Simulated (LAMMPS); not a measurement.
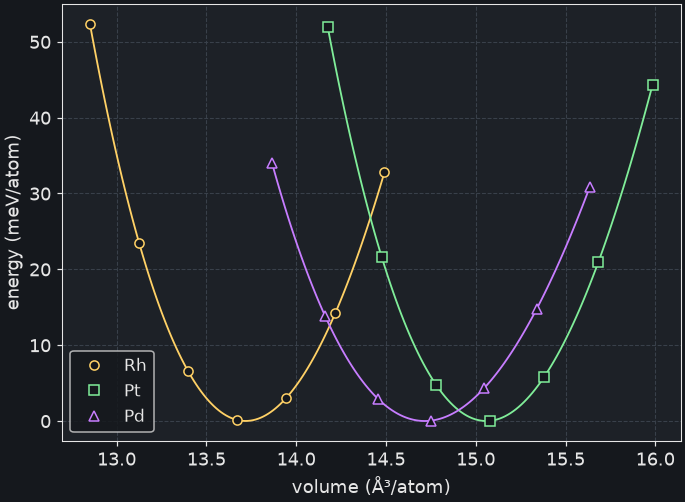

Plotted: energy against volume, with one curve for each element, for Pd, Pt and Rh (all in space group Fm-3m (No. 225)).

Method: interatomic potential or force field; energies at scaled volumes of the given cell, shape and fractions fixed unless a setting frees them, counted from the fit's minimum, third-order Birch-Murnaghan fit (LAMMPS 22 Jul 2025 update 4).

- method: MEAM
- potentials: library.meam

> Order the curves by fitted equilibrium volume, smallest first.

Rh 13.718, Pd 14.716, Pt 15.059 Å³/atom.

> Order the curves by fitted bulk modulus, smallest first.

Pd 195.6, Rh 268.8, Pt 282.9 GPa.

Cost: 3 timed runs behind this took 0.09 to 0.14 s of wall time each, on one thread of Arm Neoverse V1 or Arm Neoverse V2. Launch command: `lmp -in in.lammps -log none -nocite`. The hosts were shared with other jobs.
